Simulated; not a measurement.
# How λ of Rb changes with the meshes

Rb, cubic, space group Im3̄m (No. 229), with a = 5.672 Å. Computed with PBE. λ is the coupling constant of electrons and phonons, and the mesh of the coupling is the one on which the scattering of electrons was summed.

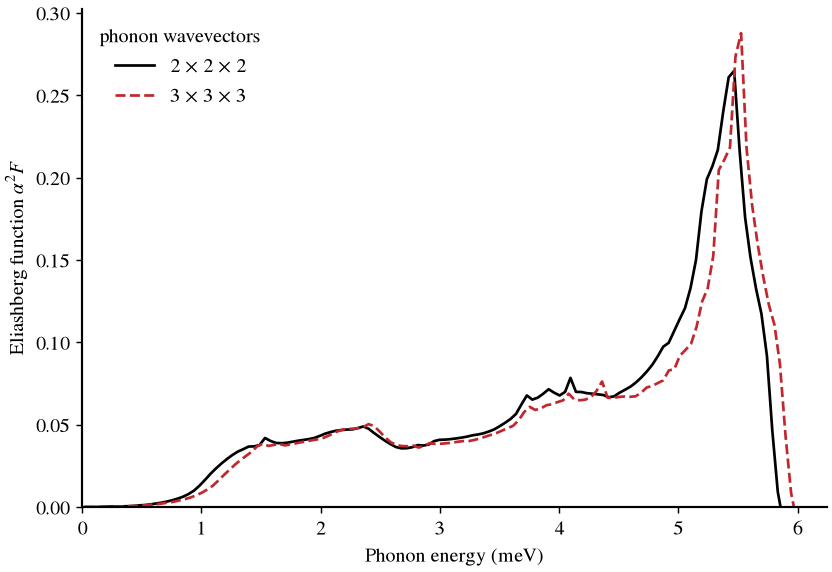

| phonon wavevectors | k-points | mesh of the coupling | λ | resistivity at 300 K (μΩ cm) |
| --- | --- | --- | --- | --- |
| 2 × 2 × 2 | 8 × 8 × 8 | 12 × 12 × 12 | 0.203 | 16.4 |
| 3 × 3 × 3 | 9 × 9 × 9 | 12 × 12 × 12 | 0.191 | 16.3 |

From the coarser to the finer set of meshes λ goes from 0.203 to 0.191, a change of 5.9 %. The mesh of the coupling stays the same; phonon wavevectors and k-points change. Halving the mesh of the coupling within the last run changes λ by 3 %, so it is settled no better than that. How far the last value still is from that of endlessly fine meshes can't be read off these runs.

What the underlying runs cost (DFPT phonons and electron-phonon coupling, PBE, Rb, 1 atom, cutoff 420 eV, dense mesh 12×12×12), all on 4 threads of Intel Xeon Platinum 8559C (Emerald Rapids), shared host:

| k-mesh | q-mesh | wall time |
| --- | --- | --- |
| 8×8×8 | 2×2×2 | 14 s |
| 9×9×9 | 3×3×3 | 56 s |
